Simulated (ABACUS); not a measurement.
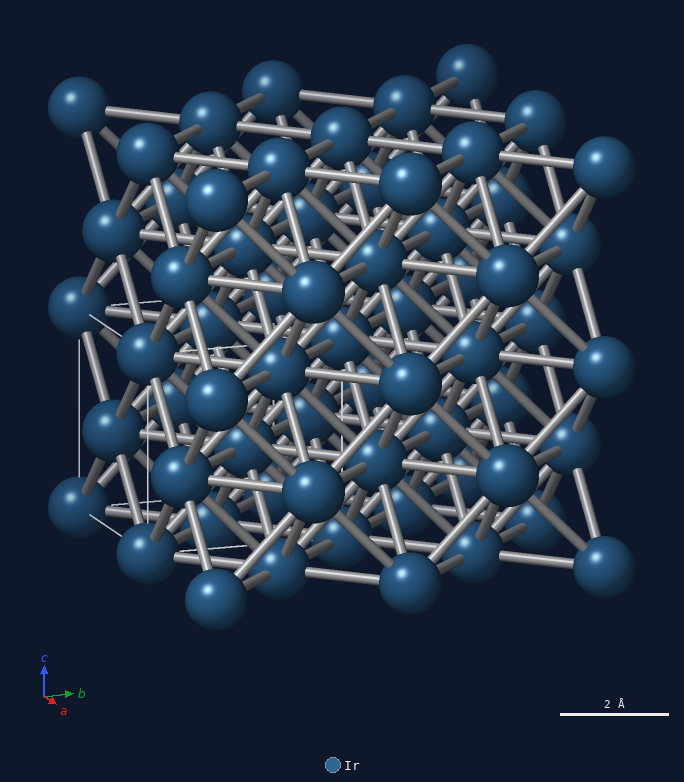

*The structure (ball-and-stick view of the cell 4 times as large as that of the calculation, set on its symmetry axes, repeated 2 × 2 × 2, seen slightly off an axis).*

# Band-structure run, with input and output: Ir

- system: Ir (Fm-3m, 1 atom in the cell)
- method: Kohn-Sham DFT of a periodic cell, AM05, SG15 ONCV 1.2 PBE, no spin polarisation (ABACUS 3.10.1)

The structure derives from an entry of the Crystallography Open Database. It belongs to a series of runs on one base structure; here: bands on the converged density.

## Input file
```
INPUT_PARAMETERS
suffix              Ir
calculation         nscf
basis_type          pw
pseudo_dir          ./
symmetry            -1
dft_functional      GGA_X_AM05+GGA_C_AM05
ecutwfc             68.0
pseudo_rcut         10
nspin               1
nbands              19
ks_solver           dav
smearing_method     fd
smearing_sigma      0.00367493
scf_thr             1e-08
scf_nmax            100
mixing_type         broyden
mixing_beta         0.7
init_chg            file
pw_diag_thr         1e-07
out_band            1
kpar                4
```

## File STRU
```
ATOMIC_SPECIES
Ir 192.2170 Ir_ONCV_PBE-1.2.upf

LATTICE_CONSTANT
1.8897261246

LATTICE_VECTORS
0.0000000000 1.9156000000 1.9156000000
1.9156000000 0.0000000000 1.9156000000
1.9156000000 1.9156000000 0.0000000000

ATOMIC_POSITIONS
Cartesian

Ir
0.0
1
0.0000000000 0.0000000000 0.0000000000 1 1 1
```

## File KPT
```
K_POINTS
12
Line
0.00000000 0.00000000 0.00000000 10 // G
0.50000000 0.00000000 0.50000000 10 // X
0.50000000 0.25000000 0.75000000 10 // W
0.37500000 0.37500000 0.75000000 10 // K
0.00000000 0.00000000 0.00000000 10 // G
0.50000000 0.50000000 0.50000000 10 // L
0.62500000 0.25000000 0.62500000 10 // U
0.50000000 0.25000000 0.75000000 10 // W
0.50000000 0.50000000 0.50000000 10 // L
0.37500000 0.37500000 0.75000000 1 // K
0.62500000 0.25000000 0.62500000 10 // U
0.50000000 0.00000000 0.50000000 1 // X
```

Command:
```bash
OMP_NUM_THREADS=1 mpirun -np 4 abacus > log
```

## The program's output
```
ABACUS v3.10.1

               Atomic-orbital Based Ab-initio Computation at UStc

 ------------------------------------------------------------------------------------

 READING GENERAL INFORMATION
                           global_out_dir = OUT.Ir/
                           global_in_card = INPUT
                               pseudo_dir = ./
                              orbital_dir =
                                    DSIZE = 4
                                    GSIZE = 1

 READING UNITCELL INFORMATION
                                    ntype = 1
                  lattice constant (Bohr) = 1.88973
              lattice constant (Angstrom) = 1

 READING ATOM TYPE 1
                               atom label = Ir
                      L=0, number of zeta = 1
                      L=1, number of zeta = 1
                      L=2, number of zeta = 1
             number of atom for this type = 1

                        TOTAL ATOM NUMBER = 1
CARTESIAN COORDINATES ( UNIT =       1.889726124600 Bohr ).
    atom                   x                   y                   z     mag                  vx                  vy                  vz
tauc_Ir1            0.0000000000        0.0000000000        0.0000000000  0.0000        0.0000000000        0.0000000000        0.0000000000

                          Volume (Bohr^3) = 94.8727
                             Volume (A^3) = 14.0587

 Lattice vectors: (Cartesian coordinate: in unit of a_0)
                   +0             +1.9156             +1.9156
              +1.9156                  +0             +1.9156
              +1.9156             +1.9156                  +0
 Reciprocal vectors: (Cartesian coordinate: in unit of 2 pi/a_0)
            -0.261015           +0.261015           +0.261015
            +0.261015           -0.261015           +0.261015
            +0.261015           +0.261015           -0.261015
 The esolver type has been set to : ksdft_pw

                PAO radial cut off (Bohr) = 10

 Read in pseudopotential file is Ir_ONCV_PBE-1.2.upf
                     pseudopotential type = NC
          exchange-correlation functional = PBE
                 nonlocal core correction = 0
                        valence electrons = 17
                                     lmax = 3
                           number of zeta = 0
                     number of projectors = 8
                           L of projector = 0
                           L of projector = 0
                           L of projector = 1
                           L of projector = 1
                           L of projector = 2
                           L of projector = 2
                           L of projector = 3
                           L of projector = 3
 XC functional updated to : GGA_X_AM05+GGA_C_AM05
          exchange-correlation functional = GGA_X_AM05+GGA_C_AM05
     initial pseudo atomic orbital number = 0

 SETUP THE ELECTRONS NUMBER
            electron number of element Ir = 17
      total electron number of element Ir = 17
            AUTOSET number of electrons:  = 17
                           occupied bands = 9
                                   NBANDS = 19
                                   NLOCAL = 9

%%%%%%%%%%%%%%%%%%%%%%%%%%%%%%%%%%%%%%%%%%%%%%%%%%%%%%%%%%%%%%%%%%%%%%%%%%%%%%%%%%%%%%%%%%%%%%%%%%%%%%%%%%
 Warning: the number of valence electrons in pseudopotential > 9 for Ir: [Xe] 4f14 5d7 6s2
 Pseudopotentials with additional electrons can yield (more) accurate outcomes, but may be less efficient.
 If you're confident that your chosen pseudopotential is appropriate, you can safely ignore this warning.
%%%%%%%%%%%%%%%%%%%%%%%%%%%%%%%%%%%%%%%%%%%%%%%%%%%%%%%%%%%%%%%%%%%%%%%%%%%%%%%%%%%%%%%%%%%%%%%%%%%%%%%%%%

 SETUP THE PLANE WAVE BASIS
 energy cutoff for charge/potential (unit:Ry) = 272
            fft grid for charge/potential = [ 27, 27, 27 ]
                        fft grid division = [ 1, 1, 1 ]
        big fft grid for charge/potential = [ 27, 27, 27 ]
                                     nbxx = 19683
                                     nrxx = 19683

 SETUP PLANE WAVES FOR CHARGE/POTENTIAL
                    number of plane waves = 7239
                         number of sticks = 499

 PARALLEL PW FOR CHARGE/POTENTIAL
     PROC   COLUMNS(POT)             PW
        1            499           7239
 --------------- sum -------------------
        1            499           7239
                            number of |g| = 123
                                  max |g| = 24.5263
                                  min |g| = 0

----------- Double Check Mixing Parameters Begin ------------
mixing_type: broyden
mixing_beta: 0.7
mixing_gg0: 1
mixing_gg0_min: 0.1
mixing_ndim: 8
----------- Double Check Mixing Parameters End ------------

 SETUP K-POINTS
                                    nspin = 1
                                   nkstot = 102
K-POINTS DIRECT COORDINATES
 KPOINTS    DIRECT_X    DIRECT_Y    DIRECT_Z  WEIGHT
       1  0.00000000  0.00000000  0.00000000  1.0000
       2  0.05000000  0.00000000  0.05000000  1.0000
       3  0.10000000  0.00000000  0.10000000  1.0000
       4  0.15000000  0.00000000  0.15000000  1.0000
       5  0.20000000  0.00000000  0.20000000  1.0000
       6  0.25000000  0.00000000  0.25000000  1.0000
       7  0.30000000  0.00000000  0.30000000  1.0000
       8  0.35000000  0.00000000  0.35000000  1.0000
       9  0.40000000  0.00000000  0.40000000  1.0000
      10  0.45000000  0.00000000  0.45000000  1.0000
      11  0.50000000  0.00000000  0.50000000  1.0000
      12  0.50000000  0.02500000  0.52500000  1.0000
      13  0.50000000  0.05000000  0.55000000  1.0000
      14  0.50000000  0.07500000  0.57500000  1.0000
      15  0.50000000  0.10000000  0.60000000  1.0000
      16  0.50000000  0.12500000  0.62500000  1.0000
      17  0.50000000  0.15000000  0.65000000  1.0000
      18  0.50000000  0.17500000  0.67500000  1.0000
      19  0.50000000  0.20000000  0.70000000  1.0000
      20  0.50000000  0.22500000  0.72500000  1.0000
      21  0.50000000  0.25000000  0.75000000  1.0000
      22  0.48750000  0.26250000  0.75000000  1.0000
      23  0.47500000  0.27500000  0.75000000  1.0000
      24  0.46250000  0.28750000  0.75000000  1.0000
      25  0.45000000  0.30000000  0.75000000  1.0000
      26  0.43750000  0.31250000  0.75000000  1.0000
      27  0.42500000  0.32500000  0.75000000  1.0000
      28  0.41250000  0.33750000  0.75000000  1.0000
      29  0.40000000  0.35000000  0.75000000  1.0000
      30  0.38750000  0.36250000  0.75000000  1.0000
[... 72 further k points ...]

           k-point number in this process = 26
       minimum distributed K point number = 25

[... K-POINTS CARTESIAN COORDINATES: 26 rows ...]

[... K-POINTS DIRECT COORDINATES: 26 rows ...]

 SETUP PLANE WAVES FOR WAVE FUNCTIONS
     energy cutoff for wavefunc (unit:Ry) = 68
              fft grid for wave functions = [ 27, 27, 27 ]
                    number of plane waves = 1243
                         number of sticks = 151

 PARALLEL PW FOR WAVE FUNCTIONS
     PROC   COLUMNS(POT)             PW
        1            151           1243
 --------------- sum -------------------
        1            151           1243

 SETUP NONLOCAL PSEUDOPOTENTIALS IN PLANE WAVE BASIS
 Ir non-local projectors:
 projector 1 L=0
 projector 2 L=0
 projector 3 L=1
 projector 4 L=1
 projector 5 L=2
 projector 6 L=2
 projector 7 L=3
 projector 8 L=3
      TOTAL NUMBER OF NONLOCAL PROJECTORS = 32

 Init Non-Local PseudoPotential table :
 Init Non-Local-Pseudopotential done.

                                     npwx = 934

 -------------------------------------------
 NONSELF-CONSISTENT
 -------------------------------------------
                                 init_chg = file
 try to read charge from file
 Read in the charge density: OUT.Ir//Ir-CHARGE-DENSITY.restart

 PW ALGORITHM --------------- ION=   1  ELEC=   1--------------------------------
 k(1/102) Iter steps (avg)=14 threshold=1e-07
 k(2/102) Iter steps (avg)=15 threshold=1e-07
 k(3/102) Iter steps (avg)=13 threshold=1e-07
 k(4/102) Iter steps (avg)=14 threshold=1e-07
 k(5/102) Iter steps (avg)=22 threshold=1e-07
 k(6/102) Iter steps (avg)=19 threshold=1e-07
 k(7/102) Iter steps (avg)=15 threshold=1e-07
 k(8/102) Iter steps (avg)=19 threshold=1e-07
 k(9/102) Iter steps (avg)=20 threshold=1e-07
 k(10/102) Iter steps (avg)=19 threshold=1e-07
 k(11/102) Iter steps (avg)=18 threshold=1e-07
 k(12/102) Iter steps (avg)=20 threshold=1e-07
 k(13/102) Iter steps (avg)=20 threshold=1e-07
 k(14/102) Iter steps (avg)=21 threshold=1e-07
 k(15/102) Iter steps (avg)=23 threshold=1e-07
 k(16/102) Iter steps (avg)=22 threshold=1e-07
 k(17/102) Iter steps (avg)=21 threshold=1e-07
 k(18/102) Iter steps (avg)=22 threshold=1e-07
 k(19/102) Iter steps (avg)=19 threshold=1e-07
 k(20/102) Iter steps (avg)=20 threshold=1e-07
 k(21/102) Iter steps (avg)=19 threshold=1e-07
 k(22/102) Iter steps (avg)=17 threshold=1e-07
 k(23/102) Iter steps (avg)=20 threshold=1e-07
 k(24/102) Iter steps (avg)=19 threshold=1e-07
 k(25/102) Iter steps (avg)=19 threshold=1e-07
 k(26/102) Iter steps (avg)=19 threshold=1e-07
[... levels at 26 k points of this process ...]

 Density error is 0.00000000000
                          Error Threshold = 1.00000000000e-07
----------------------------------------------------------
     Energy           Rydberg                 eV
----------------------------------------------------------
 E_KohnSham     -212.1637609993      -2886.6360587013
 E_KS(sigma->0) -212.1631162414      -2886.6272863192
 E_Harris       -212.1637609993      -2886.6360587013
 E_band         -5.9483920931        -80.9320264046
 E_one_elec     -38.0047844327       -517.0816195463
 E_Hartree      29.7147426177        404.2898142044
 E_xc           -20.8558532251       -283.7584405130
 E_Ewald        -183.0165764434      -2490.0682680822
 E_entropy(-TS) -0.0012895159        -0.0175447641
 E_descf        0.0000000000         0.0000000000
 E_exx          0.0000000000         0.0000000000
 E_Fermi        1.9531643619         26.5741644525
----------------------------------------------------------

 charge density convergence is achieved
 final etot is -2886.6360587 eV
 EFERMI = 26.574164453 eV

 STATE ENERGY(eV) AND OCCUPATIONS    NSPIN == 1
 1/26 kpoint (Cartesian) = 0.0000 0.0000 0.0000 (893 pws)
       1       -67.1496      0.0196078
       2       -23.4430      0.0196078
       3       -23.4430      0.0196078
       4       -23.4430      0.0196078
       5        14.5305      0.0196078
       6        21.9509      0.0196078
       7        21.9509      0.0196078
       8        21.9509      0.0196078
       9        24.7209      0.0196078
      10        24.7209      0.0196078
      11        39.3095        0.00000
      12        44.8903        0.00000
      13        44.8903        0.00000
      14        44.8903        0.00000
      15        50.3332        0.00000
      16        59.7793        0.00000
      17        59.7793        0.00000
      18        59.7793        0.00000
      19        62.9581        0.00000

 2/26 kpoint (Cartesian) = 0.0000 0.026101 0.0000 (901 pws)
       1       -67.1474      0.0196078
       2       -23.4633      0.0196078
       3       -23.4505      0.0196078
       4       -23.4505      0.0196078
       5        14.6817      0.0196078
       6        21.8316      0.0196078
       7        22.0356      0.0196078
       8        22.0356      0.0196078
       9        24.5835      0.0196078
      10        24.7657      0.0196078
      11        39.5768        0.00000
      12        44.4865        0.00000
      13        44.9723        0.00000
      14        44.9723        0.00000
      15        51.2507        0.00000
      16        58.2245        0.00000
      17        58.2245        0.00000
      18        59.8311        0.00000
      19        61.5255        0.00000

 3/26 kpoint (Cartesian) = 0.0000 0.052203 0.0000 (901 pws)
       1       -67.1410      0.0196078
       2       -23.5215      0.0196078
       3       -23.4722      0.0196078
       4       -23.4722      0.0196078
       5        15.1242      0.0196078
       6        21.5004      0.0196078
       7        22.2881      0.0196078
       8        22.2881      0.0196078
       9        24.1999      0.0196078
      10        24.8970      0.0196078
      11        40.3473        0.00000
      12        43.8025        0.00000
      13        45.1675        0.00000
      14        45.1675        0.00000
      15        53.4425        0.00000
      16        55.8527        0.00000
      17        55.8527        0.00000
      18        58.6183        0.00000
      19        59.9858        0.00000

 4/26 kpoint (Cartesian) = 0.0000 0.078304 0.0000 (897 pws)
       1       -67.1310      0.0196078
       2       -23.6109      0.0196078
       3       -23.5059      0.0196078
       4       -23.5059      0.0196078
       5        15.8204      0.0196078
       6        21.0233      0.0196078
       7        22.7038      0.0196078
       8        22.7038      0.0196078
       9        23.6569      0.0196078
      10        25.1065      0.0196078
      11        41.5402        0.00000
      12        43.3424        0.00000
      13        45.2803        0.00000
      14        45.2803        0.00000
      15        53.7998        0.00000
      16        53.7998        0.00000
      17        55.2668        0.00000
      18        56.3891        0.00000
      19        60.2424        0.00000

 5/26 kpoint (Cartesian) = 0.0000 0.10441 0.0000 (889 pws)
       1       -67.1185      0.0196078
       2       -23.7214      0.0196078
       3       -23.5482      0.0196078
       4       -23.5482      0.0196078
       5        16.6874      0.0196078
       6        20.4761      0.0196078
       7        23.1046      0.0196078
       8        23.2734      0.0196078
       9        23.2734      0.0196078
      10        25.3797      0.0196078
      11        43.0510        0.00000
      12        43.2159        0.00000
      13        44.9019        0.00000
      14        44.9019        0.00000
      15        51.9986        0.00000
      16        52.6359        0.00000
      17        52.6359        0.00000
      18        59.6170        0.00000
      19        60.6002        0.00000

 6/26 kpoint (Cartesian) = 0.0000 0.13051 0.0000 (902 pws)
       1       -67.1046      0.0196078
       2       -23.8411      0.0196078
       3       -23.5949      0.0196078
       4       -23.5949      0.0196078
       5        17.5484      0.0196078
       6        19.9254      0.0196078
       7        22.7844      0.0196078
       8        23.9808      0.0196078
       9        23.9808      0.0196078
      10        25.6956      0.0196078
      11        43.3391        0.00000
      12        43.7348        0.00000
      13        43.7348        0.00000
      14        44.7653        0.00000
      15        48.8420        0.00000
      16        52.7247        0.00000
      17        52.7247        0.00000
      18        59.0506        0.00000
      19        61.0617        0.00000

[... levels at 20 further k points ...]

 --------------------------------------------
 !FINAL_ETOT_IS -2886.636058701251 eV
 --------------------------------------------

 Output bands in file: OUT.Ir/BANDS_1.dat
```

## Standard output
```
ABACUS v3.10.1

192
               Atomic-orbital Based Ab-initio Computation at UStc

 dft_functional readin is: GGA_X_AM05+GGA_C_AM05
 dft_functional in pseudopot file is: PBE
 Please make sure this is what you need

%%%%%%%%%%%%%%%%%%%%%%%%%%%%%%%%%%%%%%%%%%%%%%%%%%%%%%%%%%%%%%%%%%%%%%%%%%%%%%%%%%%%%%%%%%%%%%%%%%%%%%%%%
 Warning: the number of valence electrons in pseudopotential > 9 for Ir: [Xe] 4f14 5d7 6s2
 Pseudopotentials with additional electrons can yield (more) accurate outcomes, but may be less efficient.
 If you're confident that your chosen pseudopotential is appropriate, you can safely ignore this warning.
%%%%%%%%%%%%%%%%%%%%%%%%%%%%%%%%%%%%%%%%%%%%%%%%%%%%%%%%%%%%%%%%%%%%%%%%%%%%%%%%%%%%%%%%%%%%%%%%%%%%%%%%%

 UNIFORM GRID DIM        : 27 * 27 * 27
 UNIFORM GRID DIM(BIG)   : 27 * 27 * 27
func,idGGA_X_AM05 120
func,idGGA_C_AM05 135
 ---------------------------------------------------------
 ---------------------------------------------------------
 SPIN    KPOINTS         PROCESSORS  THREADS
 1       102             4           4
 ---------------------------------------------------------
 Use plane wave basis
 ---------------------------------------------------------
 ELEMENT NATOM       XC
 Ir      1
 ---------------------------------------------------------
 Initial plane wave basis and FFT box
 ---------------------------------------------------------
 -------------------------------------------
 NONSELF-CONSISTENT :
 -------------------------------------------
 START CHARGE      : file
 ITER       ETOT/eV          EDIFF/eV         DRHO     TIME/s
 DA1     -2.88663606e+03   0.00000000e+00   0.0000e+00   3.12
```

## Results in brief

- outcome: converged
- space group (tolerance 0.01 Å): Fm-3m (225)
- electrons treated: 17
- Fermi energy of the self-consistent step: 25.989 eV
- hardware: 4 threads of Intel Xeon (Emerald Rapids), 16 GiB of memory available, shared host
- wall time: 3.6 s (CPU time 14 s)
- peak memory: 0.32 GiB

## Remarks

Spin–orbit coupling is left out, which matters for Ir.
